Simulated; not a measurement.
System: TiAl2.

Input

```
crystal:
  lattice:
    - [1.87198747, -5.7883863657, 0.0]
    - [1.87198747, 5.7883863657, 0.0]
    - [0.0, 0.0, 4.0186283666]
  atoms:
    - { symbol: Ti, position: [0.6560576955, 0.3439423045, 0.0] }
    - { symbol: Ti, position: [0.3439423045, 0.6560576955, 0.0] }
    - { symbol: Al, position: [0.0, 0.0, 0.0] }
    - { symbol: Al, position: [0.8269820961, 0.1730179039, 0.5] }
    - { symbol: Al, position: [0.1730179039, 0.8269820961, 0.5] }
    - { symbol: Al, position: [0.5, 0.5, 0.5] }
basis:
  ecutwfc: 520.0
kpoints:
  mp_grid: { grid: [12, 12, 12] }
hamiltonian:
  xc: lda
  pseudopotentials: { kind: paw, paw: { folder: soft_1 } }
scf:
  occupations: { method: gaussian, width: 0.15 }
output:
  forces: true
  stress: true
  eigenvalues: true
  write_density: true
  write_potential: true
  elf: true
  volumetric_format: npy
```

Run with:

```sh
dft run input.yaml --threads 4 --pin off --max-ram 8192MiB --backend cpu --events-out ev --progress --plain --runs-dir out
```

Below, planes, directions and counts refer to the conventional cell (a = 3.74 Å, b = 11.58 Å, c = 4.02 Å, α = 90.00°, β = 90.00°, γ = 90.00°).

Space group Cmmm; a point of a scan over the structure, not its minimum; computed pressure about 6 GPa in this cell; computed without spin polarisation; PAW files of the earlier set (soft_1).

The calculation used an electronic-structure code, DFT LDA, scalar-relativistic, plane waves, PAW.

### What will maps of the valence pseudo-density and electron localisation function show?

Al–Al (2.75 Å): the density is about 0.25 e/Å³ at the midpoint; the ELF peaks at about 0.70 between the atoms.
Ti–Al (2.75 Å): ρ at the midpoint is about 0.22 e/Å³; the ELF is about 0.35 at the midpoint.

### Metal or insulator at this level of theory?

It is gapless in this calculation (a metal or semimetal).

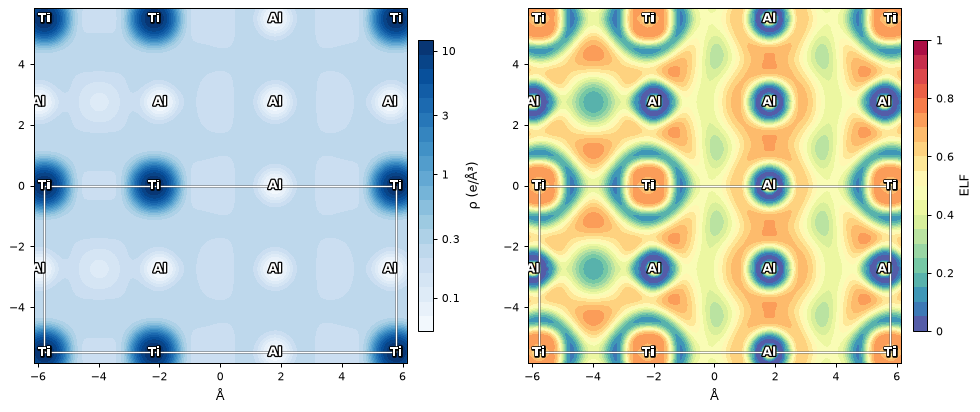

Computed valence pseudo-density and electron localisation function on the (101) plane of the conventional cell, in this order. 

Core electrons are frozen (PAW), and the valence fields are smoothed inside the atomic spheres.

Run time: the LDA single point behind this (6 atoms in its input) took 21 s of wall time on 4 threads of Arm Neoverse V1, with a peak memory of 0.88 GiB. The host was shared, and the program was a development build.
